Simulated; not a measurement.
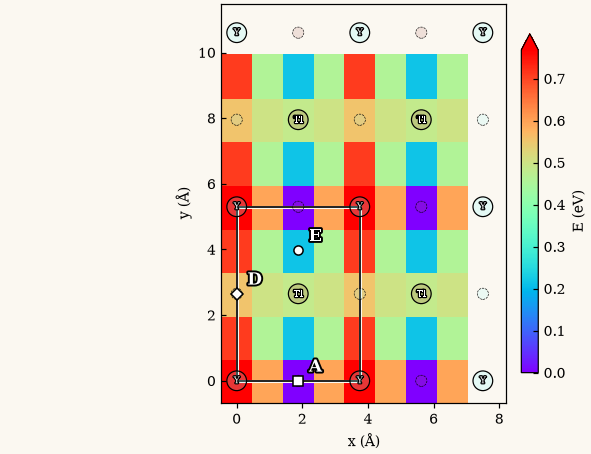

Si on a YTl(110) slab cut from the Pm-3m phase, its upper half relaxed before the scan (4 atoms of substrate and one adsorbate in a 1 × 1 cell). 
- Si is moved over the surface cell at a fixed height above a rigid substrate; the origin of the map has the adsorbate above Y3; the height is held at 2.50 Å.
- Places are given modulo a cell vector. The map is drawn in real space over the plane of the surface.
- The grid has 4 × 4 points; 9 points were computed and 7 follow by symmetry.
- All energies are given in eV relative to the lowest grid point.
- The runs have no spin polarisation, so an open-shell adsorbate far from the surface lies too high. With one adsorbate in each 1 × 1 cell, its nearest image is 3.7 Å away, so neighbouring adsorbates interact. At a fixed height the lowest place need not be the adsorption site.
- The calculation used DFT PBE+D3(BJ), scalar-relativistic, plane waves, PAW. Settings: cutoff 420 eV, k-mesh 7×5×1, gaussian smearing 0.1 eV, no spin polarisation.

Drawn: one coloured cell a grid point, labelled circles for the atoms of the top layer and small ones for the second layer, the outline of one cell of the 2 × 2 shown, one colour for all values above the top of the scale, lettered points.

Q: Rank the lettered points by energy, lowest first.

A: A (0.00 eV), E (0.21 eV), D (0.55 eV).

Time and hardware: the run behind this (5 atoms in its input) took 10 min of wall time on one thread of Intel Xeon at 2.5 GHz (Skylake/Cascade Lake). The command was `dft run input.yaml --threads 1 --pin off --max-ram 3072MiB --backend cpu --events-out ev --progress --plain --runs-dir out`. The host was shared with other jobs. The program was a development build.
